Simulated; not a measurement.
# Relaxation around La on the Sn site in SnO₂

La on the Sn site in SnO₂, a crystal with space group P4₂/mnm: charge state +1, in a supercell of 72 atoms whose total spin moment was set to 2 μB. The atoms were relaxed with r²SCAN.

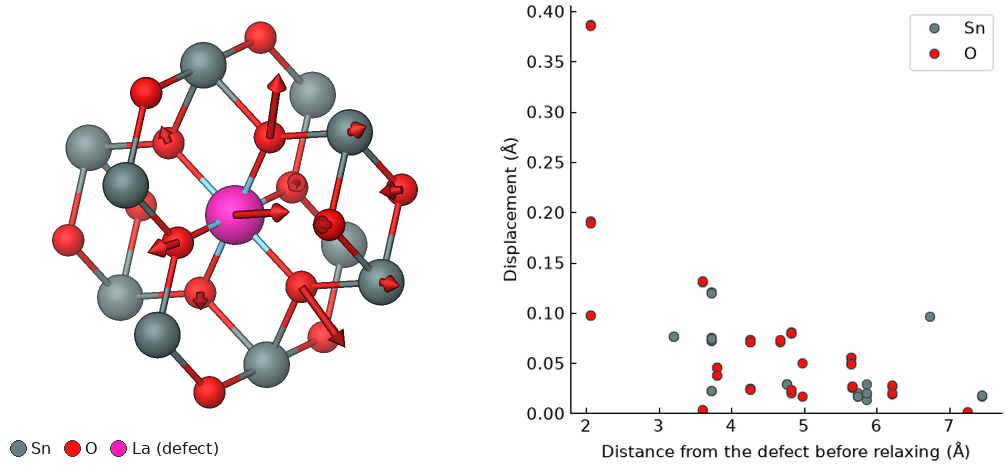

Left: the surroundings of the defect before relaxing, with arrows 4 times as long as the displacements. Right: how far each other atom moves.

The nearest neighbours of the La atom are six O. Their distance from it grows from 2.06 to 2.30 Å on average. They don't all do so alike: afterwards they lie between 2.24 and 2.39 Å away. La itself leaves the site's centre by 0.36 Å. The largest displacement of another atom is 0.39 Å; beyond 4.8 Å, half the shortest distance between a defect and its periodic image, no atom moves by more than 0.10 Å.

The run (relaxation of atoms, r2SCAN, spin-polarised, LaSn23O48, 72 atoms, charge +1, k-mesh 1×1×1, cutoff 500 eV) took 13 min on 4 threads of Arm Neoverse V1, shared host.
